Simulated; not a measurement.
# How Pt reflects light

Pt in the cubic space group Fm3̄m, with a = 3.922 Å. The program computed the response with PBEsol, from independent transitions between the bands, on a mesh of 20 × 20 × 20 k-points with the bands interpolated in between. The carriers enter as a Drude term with a damping of 0.05 eV, which is set by hand.

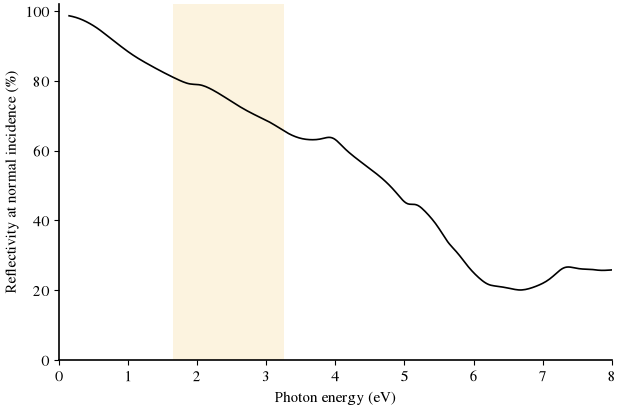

At 0.5 eV the metal reflects 96 % of the light. Within the visible range (shaded) the value runs between 66 and 81 %. Reflectivity falls under one half at 4.8 eV. The carriers alone would have a plasma energy of 8.8 eV; transitions between bands shape the curve as well.

Local fields are left out. Spin–orbit coupling, sizeable for Pt, isn't included.

The run (SCF, optical response and bands, PBEsol, Pt, 1 atom, k-mesh 13×13×13, cutoff 420 eV, dense mesh 20×20×20) took 9 s on 4 threads of Arm Neoverse V2, shared host.
